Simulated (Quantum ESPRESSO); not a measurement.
# The band structure of WS₂

Tungstenite (WS₂), hexagonal, space group P6₃/mmc (No. 194), a = 3.153 Å and c = 12.323 Å. The plot shows bands taken from a PBE calculation by Quantum ESPRESSO (a plane-wave cutoff of 844 eV). Dots are the computed points. Zero is the top of the valence band.

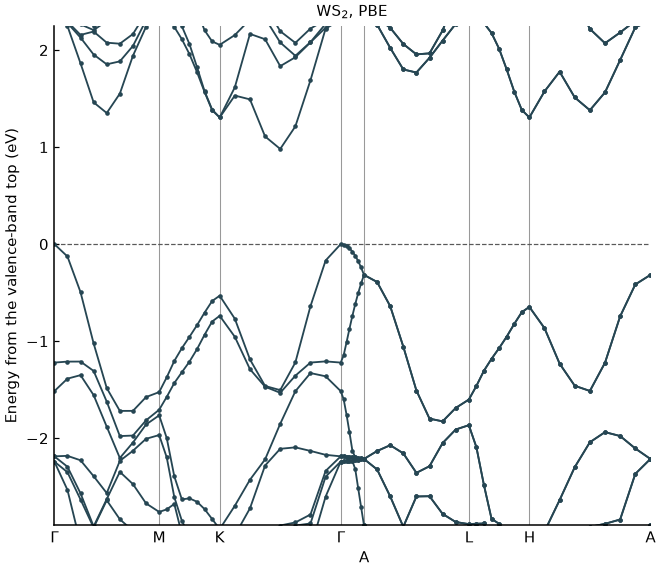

**Where on the path does the valence band peak?** At Γ.

**Where does the lowest empty state lie?** Between Γ and K (about 50 % of the way from Γ).

**Is the gap on this path direct, and how large is it?** Indirect, 0.98 eV; the smallest vertical gap is 1.84 eV.

Gaps from PBE tend to fall short of measured ones, often by a third or more. The run leaves out spin–orbit coupling, which for W splits and shifts bands noticeably.

Wall times in the study that this comes from, which may hold more runs than are used here (Quantum ESPRESSO's pw.x, PBE, WS2, 6 atoms, cutoff 62 Ry), all on 8 MPI ranks of Arm Neoverse N1, shared host:

| run | k-mesh | wall time |
| --- | --- | --- |
| SCF | 6×6×2 | 20 s |
| bands at fixed density | – | 27 s |

Each time is that of one step. Some steps read the files of earlier runs, which need not all be listed here.

[This study's Quantum ESPRESSO runs used version 7.5.]
